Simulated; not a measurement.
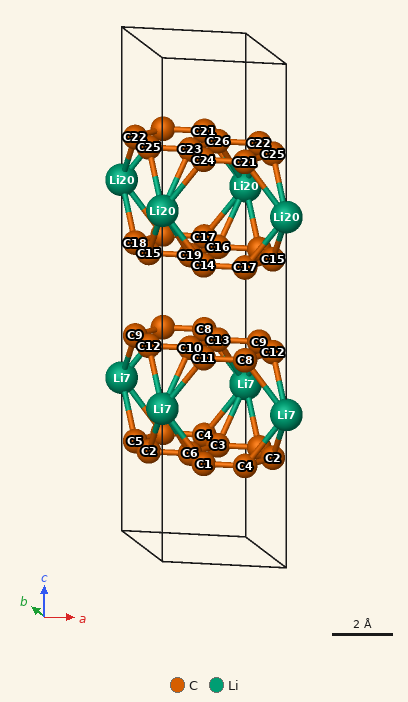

Figure 1. The structure (ball-and-stick view of the cell of the calculation, with the vacuum cut short, seen slightly off an axis; atoms are numbered from 1 in the order of the input).

## Run report: LiC$_{12}$, single-point calculation

- system: LiC$_{12}$ (slab, 26 atoms in the cell)
- method: DFT PBE+D3(BJ), scalar-relativistic, plane waves, PAW, no spin polarisation

The structure derives from a Materials Project entry. It belongs to a series of runs on one base structure; here: clean surface. Figures and captions count atoms from 1; the log counts them from 0 in places.

## Input file
```yaml
crystal:
  lattice:
    - [4.27913611, 0.0, 0.0]
    - [-2.13956806, 3.70584058, 0.0]
    - [0.0, 0.0, 28.7438128417]
  atoms:
    - { symbol: C, position: [0.3332716453, 3.0e-10, 0.3145404516] }
    - { symbol: C, position: [0.0, 0.3332716448, 0.3145404516] }
    - { symbol: C, position: [0.6667283555, 0.666728355, 0.3145404516] }
    - { symbol: C, position: [0.6667283554, 5.0e-10, 0.3145404516] }
    - { symbol: C, position: [0.0, 0.6667283544, 0.3145404516] }
    - { symbol: C, position: [0.3332716453, 0.3332716451, 0.3145404516] }
    - { symbol: Li, position: [0.0, 0.0, 0.3793122368] }
    - { symbol: C, position: [0.666767788, 5.0e-10, 0.4433873369] }
    - { symbol: C, position: [0.0, 0.666767787, 0.4433873369] }
    - { symbol: C, position: [0.3332322127, 0.3332322125, 0.4433873369] }
    - { symbol: C, position: [0.3332322127, 3.0e-10, 0.4433873369] }
    - { symbol: C, position: [0.0, 0.3332322122, 0.4433873369] }
    - { symbol: C, position: [0.666767788, 0.6667677875, 0.4433873369] }
    - { symbol: C, position: [0.3332322127, 3.0e-10, 0.5566126184] }
    - { symbol: C, position: [0.0, 0.3332322122, 0.5566126184] }
    - { symbol: C, position: [0.666767788, 0.6667677876, 0.5566126184] }
    - { symbol: C, position: [0.666767788, 5.0e-10, 0.5566126184] }
    - { symbol: C, position: [0.0, 0.666767787, 0.5566126184] }
    - { symbol: C, position: [0.3332322127, 0.3332322125, 0.5566126184] }
    - { symbol: Li, position: [0.0, 0.0, 0.6206877715] }
    - { symbol: C, position: [0.6667283557, 5.0e-10, 0.6854595917] }
    - { symbol: C, position: [0.0, 0.6667283547, 0.6854595917] }
    - { symbol: C, position: [0.3332716451, 0.3332716448, 0.6854595917] }
    - { symbol: C, position: [0.3332716451, 3.0e-10, 0.6854595917] }
    - { symbol: C, position: [0.0, 0.3332716446, 0.6854595917] }
    - { symbol: C, position: [0.6667283557, 0.6667283552, 0.6854595917] }
basis:
  ecutwfc: 420.0
  fft_grid_basis: typed
kpoints:
  mp_grid: { grid: [21, 21, 1] }
hamiltonian:
  xc: pbe
  dispersion: d3bj
  pseudopotentials: { kind: paw }
scf:
  occupations: { method: gaussian, width: 0.05 }
output:
  forces: true
  eigenvalues: true
  band_densities:
    - { e_range: [-2.0, -1.0] }
    - { e_range: [-1.0, -0.5] }
    - { e_range: [-0.5, -0.25] }
    - { e_range: [-0.25, 0.0] }
    - { e_range: [0.0, 0.25] }
    - { e_range: [0.25, 0.5] }
    - { e_range: [0.5, 1.0] }
    - { e_range: [1.0, 1.5] }
  band_residual_tolerance: 1.0e-05
  write_potential: true
  elf: true
  write_density: true
  volumetric_format: npy
efield:
  axis: 3
  dipole_correction: true
  ramp_width: 0.04
checkpoint:
  read: start.run
  write: ck
  compress: false
  write_wavefunctions: false
  write_every: 100000
```

Hardware: 4 threads of Intel Xeon @ 2.50GHz (Skylake/Cascade Lake), 32 GiB of memory available, shared host.

Command:
```bash
dft run input.yaml --threads 4 --pin off --max-ram 8847MiB --backend cpu --events-out ev --progress --plain --runs-dir out
```

## The program's output
```
Engine: dft, x86_64-unknown-linux-gnu
Pseudopotentials: kind: paw
Pseudopotential: C, paw, valence charge 4, recommended cutoff 420 eV (normal), C.paw
Pseudopotential: Li, paw, valence charge 3, recommended cutoff 420 eV (normal), Li.paw
Functional definition: PBE
  parameter kappa = 0.804
  parameter beta = 0.06672455060314922
  exchange = pbe_x(kappa = kappa, mu = beta*pi^2/3)
  correlation = pbe_c(beta = beta)
Crystal: 26 atoms, lattice volume = 455.814 Å³
Basis set: ecut = 420 eV, 8923 PW (Γ), exchange–correlation on 60×60×400 points (8 copies of the dense FFT grid, shifted against one another)
Bands: 77, of which v1, the nominal top of the filled ones, is band 51 counted from 1 (50 counted from 0)
Symmetry: 12 space group operations
k-points: 48 of 441
Non-local potential: C, projectors of the file, l = 0: 2, l = 1: 2, l = 2: 1
Non-local potential: Li, projectors of the file, l = 0: 3, l = 1: 2, l = 2: 1
PAW form: soft (Blöchl's): semilocal exchange-correlation on the pseudo side does not see the compensation charge
PAW one-centre angular grid: C, 110 points (default); XC on 64 Gauss nodes
PAW one-centre angular grid: Li, 110 points (default); XC on 64 Gauss nodes
Initial density: read from a saved state, or passed on in memory by an earlier SCF of this step, an earlier step, the calling program or the single point that the run made first
Stability of the state it starts from, as read at its close in the unpolarized treatment: not read negative (Ritz values of 1 − χ₀K, real part plus size of imaginary part, from 0.97 to 1.1, by its mixing steps under the symmetry group of the SCF that read it)
Initial wavefunctions: pseudopotential atomic-orbital guess
Functional: x = pbe(κ = 0.804, μ = 0.2195149727645171), c = pbe(β = 0.06672455060314922)
iter 1 solved again at ethr=7.75e-6 eV; its pass at ethr=3.10e-3 eV (dr2=7.91e-3 eV) is discarded
SCF iter   1: F=—  HF=-6435.175508 eV  |F-HF|=—  |Δ(HF+E_count)|=         —  Δρ=3.12e-4  dr2=7.20e-3  ethr=7.75e-6  p=-0.000 e·Å  D=-3.11e-9 V/Å  ΔV_dip=0.00 eV  dr2_dipole=3.70e-11  V_vac-E_F(+/−)=3.28/3.28 eV  ⟨swp⟩=8.7  Hψ=40214  notcnv=0  defer=59
efield: sawtooth ramp at fractional position 0.9800 (handed on by an earlier solve), width 0.0400; the density the first Hamiltonian is built on has a dipole p = -0.000 e·Å; the dipole correction subtracts the counter field D = -3.11e-9 V/Å, which shifts the + side's vacuum level by +0.00 eV against the − side's; the planar-averaged density in the ramp window peaks in size at 2.6e-7 e/Å³
preconditioner: auto → LDOS  [metal: Δε(μ)=0.013 eV  Ē_g=15.035 eV  σ=0.050 eV  W_gap=0.14  n_scr=84 (ndim 8)  ℏωp=17.2 eV  f_vac=0.508  D(μ)=4.09/eV (n_scr^D=10)  β→1.0]
SCF iter   2: F=—  HF=-6435.175036 eV  |F-HF|=—  |Δ(HF+E_count)|=   4.72e-4  Δρ=4.71e-5  dr2=9.20e-6  ethr=7.06e-6  p=0.000 e·Å  D=3.72e-8 V/Å  ΔV_dip=-0.00 eV  dr2_dipole=3.59e-12  V_vac-E_F(+/−)=3.27/3.27 eV  ⟨swp⟩=2.3  Hψ=4403  notcnv=0  defer=214
SCF iter   3: F=—  HF=-6435.174434 eV  |F-HF|=—  |Δ(HF+E_count)|=   6.02e-4  Δρ=1.21e-5  dr2=1.38e-6  ethr=9.80e-11  p=0.000 e·Å  D=3.07e-8 V/Å  ΔV_dip=-0.00 eV  dr2_dipole=1.07e-12  V_vac-E_F(+/−)=3.27/3.27 eV  ⟨swp⟩=47.2  Hψ=53178  notcnv=0
SCF iter   4: F=—  HF=-6435.174434 eV  |F-HF|=—  |Δ(HF+E_count)|=   3.61e-7  Δρ=3.72e-6  dr2=1.60e-7  ethr=1.35e-9  p=-0.000 e·Å  D=-1.16e-8 V/Å  ΔV_dip=0.00 eV  dr2_dipole=6.04e-13  V_vac-E_F(+/−)=3.27/3.27 eV  ⟨swp⟩=2.0  Hψ=5455  notcnv=0  defer=12
SCF iter   5: F=-6435.174435 eV  HF=-6435.174435 eV  |F-HF|=5.01e-8  |Δ(HF+E_count)|=   3.53e-7  Δρ=5.54e-7  dr2=2.20e-9  ethr=9.80e-11  p=0.000 e·Å  D=8.30e-9 V/Å  ΔV_dip=-0.00 eV  dr2_dipole=7.98e-14  V_vac-E_F(+/−)=3.27/3.27 eV  ⟨swp⟩=26.3  Hψ=34885  notcnv=0
SCF 1 converged in 5 iterations: F = -6435.174435 eV  dr2 = 2.20e-9
  greatest PAW one-centre occupation: 1.000 electrons in one spin orbital (limit 2), on the Li atom at site 6 (counted from 0), in its partial waves of l = 0
```

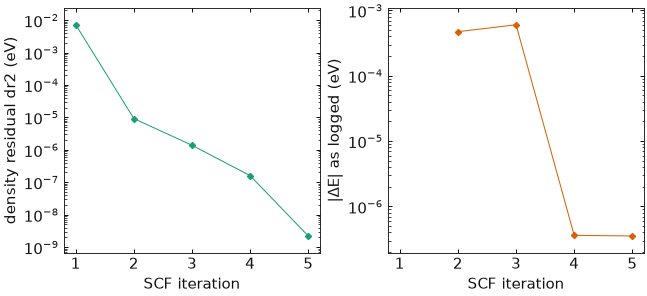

Figure 2. Convergence of the self-consistent field: density residual dr2 and size of the energy change against the SCF iteration. The residual falls at every step.

```
WARN: The output density's exchange-correlation potential varies sharply where the density is thin. Do not read a vacuum level from v_tot or v_xc, or from such a field of the output density. On a cell that repeats whose density bears no net charge and no dipole along the vacuum's axis use v_es (v_loc + v_h of the components); under efield.dipole_correction with no amplitude use v_es + v_field, which holds any external_charges[].barrier, or the levels of the report's work_function block, which leave it out; under a non-zero efield.amplitude the vacuum is tilted and has no level; on a cell that repeats and bears such a dipole with no correction it is tilted too, and efield.dipole_correction with no amplitude gives each side of its ramp a level where efield: is served; in a cell that repeats whose density bears a net charge (total_charge, or a fill off its count) it is curved and has none; of a slab under crystal.periodic whose density bears no net charge use v_es, which has a level on each side, short of where the two are joined; of another it falls or rises all the way out and has none; of a slab beside external_charges read slab_vacuum_level instead, which it has where they leave it neutral. The grid or the basis barely resolves most such structure, and the values can differ between equally converged runs; as a rule a tighter scf.convergence.dr2_threshold does not remove it. Where the density itself ripples (under the LDA too) a higher basis.ecutwfc lessens it. The files hold the spikes' plane waves up to the density's cutoff. Files: v_tot_of_output_density and the like, and their columns of v_z.tsv (output.write_potential); v_xc_of_output_density and the like, and their columns of v_comp_z.tsv (output.write_potential_components). Measured: with its Gaussian average of σ = 0.25 Å subtracted twice, the exchange-correlation potential is over 0.1 eV at 629 of the grid points where the equally averaged density (valence and model cores) is under 1e-3 e/Å³, and 0.317 eV at the most among them, at an averaged density of 3.7e-8 e/Å³. The input density's (outcome.potential() and, of a run that writes arrays, v_tot and v_xc) is over 0.1 eV, so measured, at 198 points of its own thin density, 0.129 eV at the most. See output.write_potential in the manual, Limitations
SCF converged after 5 iterations
Free energy (F): -6435.174435 eV
Harris-Foulkes:  -6435.174435 eV  (|F-HF|=5.01e-8)
Internal energy: -6435.169202 eV  (E = F + TS)
E sigma→0 (E₀):  -6435.171818 eV
Entropy (-TS):   -0.005233 eV (-0.201 meV/atom)
Fermi energy:    2.402616 eV
Dipole field:    D = 0.000000 V/Å  (p = 0.000001 e·Å, saw-weighted, corrected)
Work function:   Φ+ = 3.2681 eV   Φ− = 3.2682 eV
Levels:          The Fermi level and band energies are counted from a zero that moves with the ramp; work functions are not
--- Per-component energies (eV) ---
  E_band       = -933.845176
  E_kinetic    = 2242.740664
  E_local      = -82473.000641  (includes V_loc(G=0)·N_el)
  E_nonlocal   = 587.545775
  E_hartree    = 40180.534458
  E_xc         = -1179.616670
  E_vxc        = -1462.412046  (∫ρ·V_xc dr)
  E_paw        = -2427.079121  (= ΣΔE_a)
  E_vpaw       = -189.786418  (= ΣTr[D̂ρ^β])
  E_aug_tail   = 0.000190  (compensation charges beyond the density's cutoff)
  E_efield     = 0.000000  (sawtooth field / dipole correction)
  E_vefield    = 0.000000  (∫n·V_field dr)
  E_ewald      = 36636.811422
  E_disp       = -3.105279  (pairwise vdW)
  E_smearing   = -0.005233  (= −TS)
  E_closure    = 0.000000  (closes the sum)
  Σ components = -6435.174435   (vs F -6435.174435, Δ=0.00e0)
--- Forces (eV/Å), atoms counted from 1 ---
  atom   1  C      0.01111997     0.00000000    -0.00044652
  atom   2  C     -0.00555998     0.00963018    -0.00044652
  atom   3  C     -0.00555998    -0.00963018    -0.00044652
  atom   4  C     -0.01111997    -0.00000000    -0.00044652
  atom   5  C      0.00555998    -0.00963018    -0.00044652
  atom   6  C      0.00555998     0.00963018    -0.00044652
  atom   7  Li    -0.00000000    -0.00000000     0.03235192
  atom   8  C     -0.00210213    -0.00000000    -0.00895172
  atom   9  C      0.00105106    -0.00182050    -0.00895172
  atom  10  C      0.00105106     0.00182050    -0.00895172
  atom  11  C      0.00210213     0.00000000    -0.00895172
  atom  12  C     -0.00105106     0.00182050    -0.00895172
  atom  13  C     -0.00105106    -0.00182050    -0.00895172
  atom  14  C      0.00210182     0.00000000     0.00895250
  atom  15  C     -0.00105091     0.00182023     0.00895250
  atom  16  C     -0.00105091    -0.00182023     0.00895250
  atom  17  C     -0.00210182    -0.00000000     0.00895250
  atom  18  C      0.00105091    -0.00182023     0.00895250
  atom  19  C      0.00105091     0.00182023     0.00895250
  atom  20  Li     0.00000000     0.00000000    -0.03235345
  atom  21  C     -0.01111995    -0.00000000     0.00044556
  atom  22  C      0.00555998    -0.00963016     0.00044556
  atom  23  C      0.00555998     0.00963016     0.00044556
  atom  24  C      0.01111995     0.00000000     0.00044556
  atom  25  C     -0.00555998     0.00963016     0.00044556
  atom  26  C     -0.00555998    -0.00963016     0.00044556
  max |Σ_I F_I| component: 2.58e-6 eV/Å
--- Band table (eV; the first three rows and the last of 48) ---
  k-point 0: bands = ["-45.3019", "-45.3019", "-18.3027", "-18.2972", "-18.2143", "-18.0449", "-11.4572", "-11.4572", "-11.4523", "-11.4523", "-11.3329", "-11.3329", "-11.2985", "-11.2985", "-11.2960", "-11.2960", "-11.2266", "-11.2266", "-11.1806", "-11.1806", "-11.0663", "-11.0663", "-9.4154", "-9.4145", "-9.2934", "-9.2372", "-9.2364", "-9.2109", "-9.1082", "-9.0255", "-7.0823", "-6.6815", "-6.4275", "-5.7539", "-1.7690", "-1.7690", "-1.7690", "-1.7690", "-1.6134", "-1.6134", "-1.5888", "-1.5888", "0.3689", "0.3689", "0.6439", "0.6439", "0.7871", "0.7871", "1.0584", "1.0584", "1.0918", "1.0918", "1.2907", "1.2907", "1.5443", "1.5443", "1.7838", "1.7838", "4.5328", "4.7735", "5.5508", "6.1140", "6.1239", "7.1276", "7.8826", "9.3788", "9.4433", "9.4726", "9.4726", "9.4793", "9.4793", "9.6203", "9.6203", "9.6858", "9.6858", "10.3732", "10.7173"]
  k-point 1: bands = ["-45.3019", "-45.3019", "-18.2849", "-18.2794", "-18.1964", "-18.0271", "-11.7902", "-11.7862", "-11.6924", "-11.6881", "-11.6708", "-11.5714", "-11.5580", "-11.4592", "-11.1580", "-11.1552", "-11.0387", "-11.0333", "-11.0303", "-10.9299", "-10.9127", "-10.8045", "-9.2961", "-9.2954", "-9.1752", "-9.1193", "-9.1188", "-9.0927", "-8.9903", "-8.9080", "-7.0608", "-6.6604", "-6.4061", "-5.7330", "-1.8438", "-1.8437", "-1.8088", "-1.8088", "-1.6887", "-1.6631", "-1.6534", "-1.6285", "0.0585", "0.1029", "0.3392", "0.3816", "0.7118", "0.7573", "1.0452", "1.0959", "1.1741", "1.2158", "1.3298", "1.3782", "1.6137", "1.6617", "2.0876", "2.1320", "4.5538", "4.7960", "5.5736", "6.1377", "6.1452", "7.1502", "7.9068", "9.4025", "9.4629", "9.4892", "9.4904", "9.5482", "9.5556", "9.6313", "9.6964", "9.6971", "9.7622", "10.4261", "10.7435"]
  k-point 2: bands = ["-45.3019", "-45.3019", "-18.2315", "-18.2260", "-18.1427", "-17.9739", "-12.2881", "-12.2842", "-12.1720", "-12.0546", "-11.9628", "-11.9582", "-11.8426", "-11.7272", "-11.1587", "-11.1566", "-11.0417", "-10.9346", "-10.6743", "-10.6715", "-10.5525", "-10.4482", "-9.0064", "-9.0063", "-8.8867", "-8.8064", "-8.7814", "-8.7795", "-8.6537", "-8.5730", "-6.9968", "-6.5974", "-6.3421", "-5.6705", "-2.0609", "-2.0609", "-1.9272", "-1.9272", "-1.9072", "-1.8792", "-1.7724", "-1.7465", "-0.4337", "-0.2632", "-0.1436", "0.0197", "0.2107", "0.3825", "0.6995", "0.8591", "1.3744", "1.5809", "1.6504", "1.8469", "1.9544", "2.1530", "2.4302", "2.6133", "4.6166", "4.8634", "5.6418", "6.2085", "6.2089", "7.2178", "7.9794", "9.4721", "9.4984", "9.5254", "9.5572", "9.6664", "9.7303", "9.7620", "9.7726", "9.9150", "9.9803", "10.5315", "10.6966"]
  k-point 47: bands = ["-45.3018", "-45.3017", "-15.8192", "-15.8189", "-15.7354", "-15.6729", "-15.6729", "-15.6647", "-15.6647", "-15.5891", "-15.5587", "-15.5587", "-15.4133", "-15.4133", "-8.4199", "-8.4199", "-8.4183", "-8.4183", "-8.3614", "-8.3612", "-8.2918", "-8.2918", "-8.2387", "-8.2085", "-8.2085", "-8.1501", "-4.5514", "-4.5514", "-4.5479", "-4.5479", "-4.4955", "-4.4954", "-4.4113", "-4.4113", "-4.3600", "-4.3600", "-4.3462", "-4.3115", "-4.0875", "-4.0875", "-4.0804", "-3.7430", "-3.7430", "-3.7370", "-3.6045", "-3.3542", "-3.3542", "-2.9857", "-2.7608", "-2.7608", "5.5143", "5.5143", "5.7479", "5.7650", "5.7650", "5.9650", "6.0597", "6.0872", "6.0872", "6.5294", "6.5294", "6.5364", "7.0897", "7.0897", "7.5582", "7.5582", "8.0098", "8.2479", "8.6853", "8.7074", "8.7712", "8.8187", "8.8187", "8.8694", "8.8694", "8.8862", "8.8862"]
--- Band densities, each state counted as filled ---
  window                                       electrons  max residual (eV)  cut levels
  e_range: [-2, -1]                             0.616780             3.5e-9           0
  e_range: [-1, -0.5]                           0.426304             2.8e-9           0
  e_range: [-0.5, -0.25]                        0.517007             2.9e-9           0
  e_range: [-0.25, 0]                           0.816327             5.4e-9           0
  e_range: [0, 0.25]                            1.115646             4.6e-6           0
  e_range: [0.25, 0.5]                          1.061224             1.7e-6           0
  e_range: [0.5, 1]                             2.176871             1.7e-6           0
  e_range: [1, 1.5]                             1.931973             1.7e-6           0
```

## File band_densities.tsv
```
# window	n_electrons	max_residual_ev	n_cut_levels
# fermi_ev = 2.402616
# range_zeros_ev = 2.402616
# range_zeros_ev: from where a range's energies are measured, in spin up and in spin down where the run solves two channels
e_range_-2_-1	0.616780	3.527e-9	0
e_range_-1_-0.5	0.426304	2.781e-9	0
e_range_-0.5_-0.25	0.517007	2.899e-9	0
e_range_-0.25_0	0.816327	5.355e-9	0
e_range_0_0.25	1.115646	4.642e-6	0
e_range_0.25_0.5	1.061224	1.674e-6	0
e_range_0.5_1	2.176871	1.739e-6	0
e_range_1_1.5	1.931973	1.741e-6	0
```

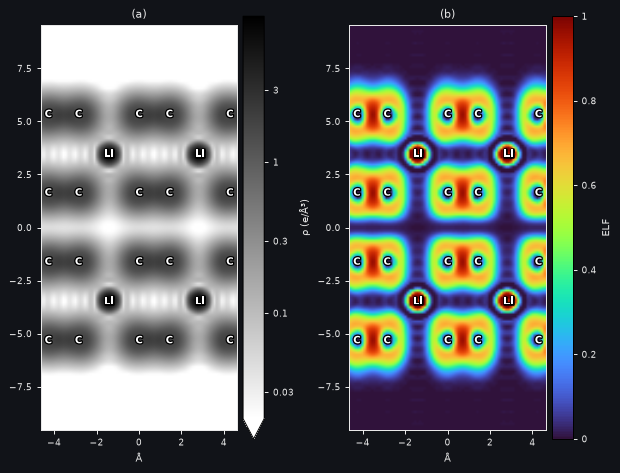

Figure 3. (a) valence electron density; (b) ELF on the (010) plane of the calculation cell, a cut from vacuum to vacuum. The section cuts through C and Li sites. C–C (1.43 Å): ρ at the midpoint is about 2 e/Å³, a local maximum along the line; the ELF peaks at about 0.95 between the atoms, which marks a covalent bond. Li–C (2.35 Å): the density is about 0.2 e/Å³ at the midpoint; the ELF is about 0.35 at the midpoint; a polar contact without a shared pair, in a metal. The density dies away to nearly zero in the vacuum. The strong features right at Li lie inside the PAW spheres (semicore, d or f shells) and say nothing about bonding. The fields are those of the smooth PAW valence density.

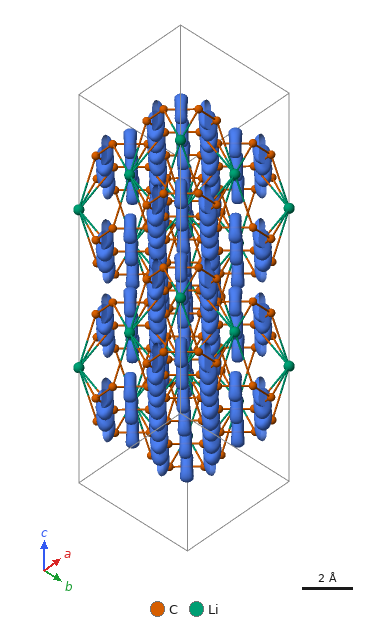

Figure 4. Isosurface of the electron localisation function at 0.8 (blue), seen at an oblique angle. Only the valence region is drawn (cores and ρ < 0.01 e/Å³ removed). Sticks mark near contacts. The ELF exceeds this value in 36 regions between bonded C–C atoms (shared pairs), counted in one cell of 26 atoms. Counts are for one cell; the picture repeats the cell along the surface. Along the contacts the grid gives the following. C–C (1.43 Å): the ELF peaks at about 0.95 between the atoms (a shared electron pair). Li–C (2.33 Å): the ELF is about 0.35 at the midpoint (no shared pair; the contact is polar).

## Results in brief

- outcome: converged
- electrons treated: 102
- free energy: −6435.1744 eV
- work function, top face: 3.27 eV
- work function, bottom face: 3.27 eV
- Fermi energy: 2.403 eV
- gap on the k-point mesh: none (metallic)
- work function (upper face): 3.27 eV
- largest force (length of the vector): 0.032 eV/Å
- wall time: 72 s (CPU time 4.6 min)
- peak memory: 1.9 GiB

## Remarks

Notes on the run: the exchange-correlation potential is rough where the density is thin.
